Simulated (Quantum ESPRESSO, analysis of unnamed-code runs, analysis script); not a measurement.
## AlP (F-43m):Be_Al, transition levels from a 54-atom cell (Quantum ESPRESSO)

At which Fermi levels does Be_Al in AlP (F-43m) change its charge? Model: a cell of 54 host atoms with 1 Al taken out and 1 Be put in.

Main program and level: Quantum ESPRESSO 7.5; Quantum ESPRESSO plane-wave DFT, PBEsol, GBRV 1.5 PBEsol potentials.

### Step 1. Set-up

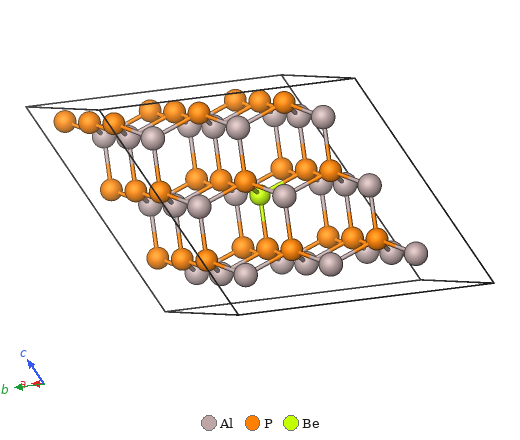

The cell as given, from a free direction (aluminium light grey, phosphorus orange, beryllium green).

The cell holds 54 atoms: 26 Al, 27 P and 1 Be. Its edges and angles: a = 11.598 Å, b = 11.598 Å, c = 11.598 Å, α = 60.0°, β = 60.0°, γ = 60.0°. It derives from AlP (space group F-43m). Nearest the centre at fractional (0.333, 0.667, 0.667): Be35 at 0.00 Å, P30 at 2.37 Å, P34 at 2.37 Å, P18 at 2.37 Å, P36 at 2.37 Å, Al47 at 3.87 Å, Al51 at 3.87 Å, Al53 at 3.87 Å.

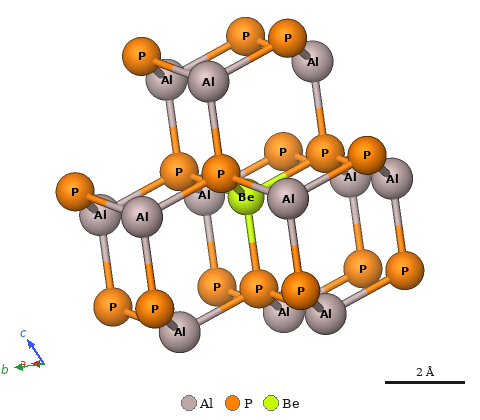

The atoms within 5 Å of the centre.

Coordinates:

```xyz
54
Lattice="0.0000 8.2014 8.2014 8.2014 0.0000 8.2014 8.2014 8.2014 0.0000" Properties=species:S:1:pos:R:3 pbc="T T T"
Al    0.0000    0.0000    0.0000
P     1.3669    1.3669    1.3669
Al    2.7338    2.7338    0.0000
P     4.1007    4.1007    1.3669
Al    5.4676    5.4676    0.0000
P     6.8345    6.8345    1.3669
Al    2.7338    0.0000    2.7338
P     4.1007    1.3669    4.1007
Al    5.4676    2.7338    2.7338
P     6.8345    4.1007    4.1007
Al    8.2014    5.4676    2.7338
P     9.5683    6.8345    4.1007
Al    5.4676    0.0000    5.4676
P     6.8345    1.3669    6.8345
Al    8.2014    2.7338    5.4676
P     9.5683    4.1007    6.8345
Al   10.9352    5.4676    5.4676
P    12.3020    6.8345    6.8345
Al    0.0000    2.7338    2.7338
P     1.3669    4.1007    4.1007
Al    2.7338    5.4676    2.7338
P     4.1007    6.8345    4.1007
Al    5.4676    8.2014    2.7338
P     6.8345    9.5683    4.1007
Al    2.7338    2.7338    5.4676
P     4.1007    4.1007    6.8345
Al    5.4676    5.4676    5.4676
P     6.8345    6.8345    6.8345
Al    8.2014    8.2014    5.4676
P     9.5683    9.5683    6.8345
Al    5.4676    2.7338    8.2014
P     6.8345    4.1007    9.5683
Al    8.2014    5.4676    8.2014
P     9.5683    6.8345    9.5683
Be   10.9352    8.2014    8.2014
P    12.3020    9.5683    9.5683
Al    0.0000    5.4676    5.4676
P     1.3669    6.8345    6.8345
Al    2.7338    8.2014    5.4676
P     4.1007    9.5683    6.8345
Al    5.4676   10.9352    5.4676
P     6.8345   12.3020    6.8345
Al    2.7338    5.4676    8.2014
P     4.1007    6.8345    9.5683
Al    5.4676    8.2014    8.2014
P     6.8345    9.5683    9.5683
Al    8.2014   10.9352    8.2014
P     9.5683   12.3020    9.5683
Al    5.4676    5.4676   10.9352
P     6.8345    6.8345   12.3020
Al    8.2014    8.2014   10.9352
P     9.5683    9.5683   12.3020
Al   10.9352   10.9352   10.9352
P    12.3020   12.3020   12.3020
```

The host's dielectric constants go in as inputs: 8.58 for the electrons alone, 10.80 with the ions, from a response run on this crystal (DFPT, PBEsol, ph.x of Quantum ESPRESSO) at that run's own cell.

The cell's shortest repeat is 11.6 Å.

### Step 2. Quantum ESPRESSO: the charge states

Each charge needs its own total energy at its own relaxed structure. These runs start from structures relaxed at a lower cutoff in the same cell. A uniform background keeps charged cells neutral.

Method: Quantum ESPRESSO plane-wave DFT, PBEsol, GBRV 1.5 PBEsol potentials. One state in full; the table below says how the others differ.

pw.in reads:

```
&CONTROL
  calculation = 'relax'
  prefix = 'pwscf'
  outdir = './tmp'
  pseudo_dir = './pseudo'
  tprnfor = .true.
  disk_io = 'low'
  nstep = 70
  forc_conv_thr = 0.00097
  etot_conv_thr = 0.0001
/
&SYSTEM
  ibrav = 0
  nat = 54
  ntyp = 3
  ecutwfc = 40
  ecutrho = 324
  nbnd = 113
  occupations = 'fixed'
  tot_charge = -1
  nosym = .true.
/
&ELECTRONS
  conv_thr = 5d-08
  electron_maxstep = 100
  mixing_beta = 0.5
/
&IONS
  ion_dynamics = 'bfgs'
/
ATOMIC_SPECIES
Al    26.9815 al_pbesol_v1.uspp.F.UPF
P     30.9738 p_pbesol_v1.5.uspp.F.UPF
Be     9.0122 be_pbesol_v1.4.uspp.F.UPF
CELL_PARAMETERS angstrom
   0.0000000000    8.2013631476    8.2013631476
   8.2013631476    0.0000000000    8.2013631476
   8.2013631476    8.2013631476    0.0000000000
ATOMIC_POSITIONS crystal
Al     0.0005375128   -0.0006288428   -0.0006235385
P      0.0835484945    0.0832925336    0.0833412858
[... 2 atom lines left out ...]
Al     0.0027465828   -0.0061555420    0.6683395134
[... 7 atom lines left out ...]
Al     0.0026565794    0.6681190175   -0.0057077557
[... 3 atom lines left out ...]
Al     0.0028003981    0.6683876956    0.6684424265
P      0.0988053071    0.7450089771    0.7456167535
[... 2 atom lines left out ...]
Al     0.3348861021   -0.0055963912    0.3359392789
[... 1 atom line left out ...]
Al     0.3350619268   -0.0061919569    0.6681752481
[... 6 atom lines left out ...]
P      0.4119139466    0.4308669102    0.7461816746
Al     0.3351765326    0.6683309119   -0.0061846899
[... 1 atom line left out ...]
Al     0.3354413307    0.6687881500    0.3359137288
P      0.4126365342    0.7457219771    0.4317357412
Be     0.3335801580    0.6656338793    0.6665560411
P      0.4121754376    0.7445765078    0.7444955039
[... 17 atom lines left out ...]
P      0.7509119216    0.7494663979    0.7494700201
K_POINTS crystal
1
0.25 0.25 0.25 1.0
```

pp_potential.in reads:

```
&INPUTPP
  prefix = 'pwscf'
  outdir = './tmp'
  filplot = 'potential.dat'
  plot_num = 11
/
&PLOT
  nfile = 1
  filepp(1) = 'potential.dat'
  iflag = 3
  output_format = 6
  fileout = 'potential.cube'
/
```

Launch:

```
$ OMP_NUM_THREADS=1 mpirun -n 4 pw.x -in pw.in > pw.out
$ OMP_NUM_THREADS=1 mpirun -n 4 pp.x -in pp_potential.in > pp_potential.out
```

The program printed:

```text
[shortened: banners, details of potentials and solvers, and blank lines are left out]
     bravais-lattice index     =            0
     lattice parameter (alat)  =      21.9179  a.u.
     unit-cell volume          =    7445.3432 (a.u.)^3
     number of atoms/cell      =           54
     number of atomic types    =            3
     number of electrons       =       218.00
     number of Kohn-Sham states=          113
     kinetic-energy cutoff     =      40.0000  Ry
     charge density cutoff     =     324.0000  Ry
     scf convergence threshold =      5.0E-08
     mixing beta               =       0.5000
     number of iterations used =            8  plain     mixing
     energy convergence thresh.=      1.0E-04
     force convergence thresh. =      9.7E-04
     Exchange-correlation= SLA  PW   PSX  PSC
                           (   1   4  10   8   0   0   0)
     nstep                     =           70
     crystal axes: (cart. coord. in units of alat)
               a(1) = (   0.000000   0.707107   0.707107 )
               a(2) = (   0.707107   0.000000   0.707107 )
               a(3) = (   0.707107   0.707107   0.000000 )
     PseudoPot. # 1 for Al read from file:
     al_pbesol_v1.uspp.F.UPF
     Pseudo is Ultrasoft + core correction, Zval =  3.0
[...]
PseudoPot. # 2 for P  read from file:
     p_pbesol_v1.5.uspp.F.UPF
     Pseudo is Ultrasoft + core correction, Zval =  5.0
[...]
PseudoPot. # 3 for Be read from file:
     be_pbesol_v1.4.uspp.F.UPF
     Pseudo is Ultrasoft, Zval =  4.0
[...]
atomic species   valence    mass     pseudopotential
     Al                3.00    26.98150     Al( 1.00)
[...]
k = 0.1768 0.1768 0.1768 ( 31782 PWs)   bands (ev):
   -93.1565  -6.5318  -5.9496  -5.6084  -5.6078  -5.6000  -5.3991  -5.3985
[...]
highest occupied, lowest unoccupied level (ev):     4.8887    6.9072
!    total energy              =    -620.73268666 Ry
     estimated scf accuracy    <       0.00000004 Ry
[...]
convergence has been achieved in  11 iterations
     Forces acting on atoms (cartesian axes, Ry/au):
     atom    1 type  1   force =    -0.00001468   -0.00000443   -0.00001222
[...]
Total force =     0.004313     Total SCF correction =     0.000401
[...]
number of scf cycles    =   1
     number of bfgs steps    =   0
     energy             new  =    -620.7326866605 Ry
     new trust radius        =       0.0013966926 bohr
[...]
ATOMIC_POSITIONS (crystal)
Al               0.0005374492       -0.0006295678       -0.0006237610
[...]
Self-consistent Calculation
[...]
k = 0.1768 0.1768 0.1768 ( 31782 PWs)   bands (ev):
   -93.1626  -6.5315  -5.9494  -5.6082  -5.6080  -5.5985  -5.3988  -5.3986
[...]
highest occupied, lowest unoccupied level (ev):     4.8878    6.9077
!    total energy              =    -620.73273280 Ry
[...]
convergence has been achieved in   7 iterations
     Forces acting on atoms (cartesian axes, Ry/au):
     atom    1 type  1   force =     0.00003944    0.00001702   -0.00000223
[...]
Total force =     0.002679     Total SCF correction =     0.000020
[...]
bfgs converged in   4 scf cycles and   3 bfgs steps
[...]
End of BFGS Geometry Optimization
     Final energy             =    -620.7327327975 Ry
[...]
ATOMIC_POSITIONS (crystal)
Al               0.0005361571       -0.0006296156       -0.0006212675
[...]
JOB DONE.
```

Elapsed: 5.2 min, on 4 MPI ranks of Arm Neoverse V1, shared host; peak memory 3.8 GiB.

The runs, on 4 MPI ranks of Arm Neoverse V1, shared host:

```csv
charge,moment held (μB),k-points,occupations,outcome,force calls,largest force component (eV/Å),time
−1,no spin,"one point at (¼, ¼, ¼)",fixed,converged,4,0.024,5.2 min
−1,no spin,2×2×2 shifted by half a step,fixed,converged,1,0.12,5.6 min
0,1,"one point at (¼, ¼, ¼)",fixed,converged,1,0.023,3.9 min
0,1,2×2×2 shifted by half a step,fixed,converged,1,0.20,13 min
```

### Step 3. Corrections and levels

A charged cell interacts with its periodic copies and the background. The energy of a point charge, screened by the host's static dielectric constant, removes the leading part. The potential at far atoms (Gaussian weight of 0.7 Å), less the host's and less the model's, gives a shift, which enters times the charge.

The host is the defect-free supercell at the same k-points; band edges come from the unit cell, dense mesh. Chemical potentials: Al (fcc), Be (hcp) and P (black phosphorus), in the same program.

Quantum ESPRESSO, by state, in eV:

```
charge  moment (μB)  energy over the host, electrons at the valence top  point-charge term  shift at far sites  its spread  correction
    −1            0                                            -290.135              0.186              -0.034       0.016       0.220
     0            1                                            -289.964              0.000              -0.105       0.018       0.000
```

Potentials at atomic sites for charge −1, some of the atoms:

```csv
atom,"distance from the model charge, at the starting site (Å)",potential less the host's (eV),point-charge model (eV)
P36,2.219,0.284,0.241
P30,2.234,0.272,0.237
Al17,3.813,-0.015,0.015
Al13,3.818,-0.021,0.014
Al29,3.819,-0.014,0.014
Al25,3.824,-0.020,0.014
P46,4.525,-0.069,-0.027
P6,4.526,-0.068,-0.027
P26,4.529,-0.067,-0.027
P52,4.533,-0.066,-0.028
Al39,5.459,-0.122,-0.062
Al7,5.461,-0.123,-0.062
P24,5.954,-0.064,-0.052
P32,5.954,-0.064,-0.052
Al49,6.693,-0.108,-0.063
Al9,6.694,-0.112,-0.063
P10,7.100,-0.117,-0.065
P2,7.101,-0.117,-0.077
```

Levels between the charges obtained, the lowest state of each, in eV from the valence top:

```
 level  corrected  uncorrected
(0/−1)      0.050       -0.171
```

Limit set by the element alone; other compounds of these elements are not counted. Chemical potentials from the elements' reference states: Al 0.00 eV, P -1.14 eV, Be 0.00 eV. Formation energy by charge state (Al-rich; gap 1.45 eV):

```csv
charge,at valence top (eV),at conduction bottom (eV),correction included (eV)
0,1.66,1.66,0.00
−1,1.71,0.26,0.22
```

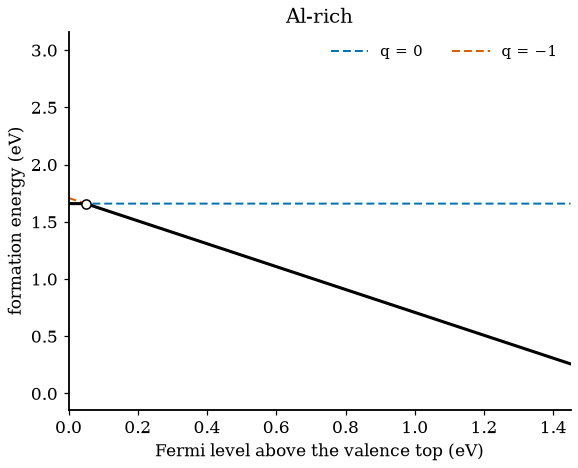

Formation energy against Fermi level; the thick line follows the lowest charge state and circles mark the transition levels.

Limit set by the element alone; other compounds of these elements are not counted. Chemical potentials from the elements' reference states: P 0.00 eV, Al -1.14 eV, Be 0.00 eV. Formation energy by charge state (P-rich; gap 1.45 eV):

```csv
charge,at valence top (eV),at conduction bottom (eV),correction included (eV)
0,0.52,0.52,0.00
−1,0.57,-0.88,0.22
```

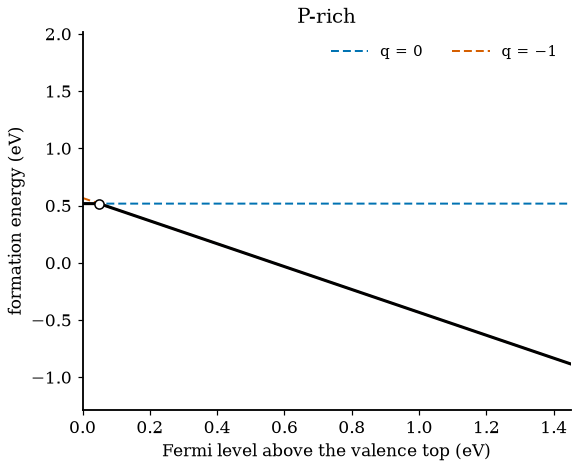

Formation energy against Fermi level; the thick line follows the lowest charge state and circles mark the transition levels.

### Step 4. Results

| Quantity | Value |
| --- | --- |
| gap of the host | 1.45 eV |
| formation energy at charge minus 1, Fermi level at the valence top, the exchanged atoms from their elements | 1.71 eV |

In words: With Quantum ESPRESSO, Be_Al has (0/−1) at 0.05 eV from the valence top, in doubt (see the remarks), in a gap of 1.45 eV (charges −1 to 0 were run). The largest correction, 0.220 eV at charge −1, is 0.186 eV from the point charge and 0.034 eV from the shift. (0/−1) stands at 0.05 eV corrected and at -0.07 eV with the shift of the neutral cell alone; the second value is within 0.25 eV of a band edge or past it. The correction assumes a bound carrier. (0/−1) lies within 0.15 eV of a band edge, inside the error of the method. At charge 0 the farther half of the atoms holds 41 % of the site moments, so the unpaired carrier is spread over the cell. At charge 0 the lowest empty level stands within 0.1 eV of the host's valence top or under it, so that hole isn't clearly bound. At the relaxations' single k-point the defect-free supercell missed the unit cell's energy by 0.09 eV an atom, so the energies were taken again on a 2×2×2 mesh, where forces reach 0.20 eV/Å: the structures are not quite minima there. Under P-rich conditions the lowest formation energy of the charges run is negative for Fermi levels from 0.57 to 1.45 eV. The foreign element is taken from its own standard phase; compounds that it forms with the host's elements would lower its chemical potential, for oxides and fluorides by several eV, and raise these energies as much. What this leaves open: PBEsol makes the gap too small and tends to spread out bound carriers; force components of up to 0.20 eV/Å remain in a run at the final settings.

[Logs are printed without paths, hosts, clocks, repeated set-up lines and the standing remarks that a program may print on its own settings, such as how far it seeks lower states.]

[Hosts, paths, dates, database ids (printed as entryN), source tags and the programs' standing remarks are cut or masked in the printed files.]

[Where a table of states has a column of steps, it counts the stored structures, which are thinned; the runs took as many ionic steps or more.]

[For some hosts the program warned that the k-mesh of the response run may be too coarse for force constants and the static dielectric constant; such warnings are not shown here.]
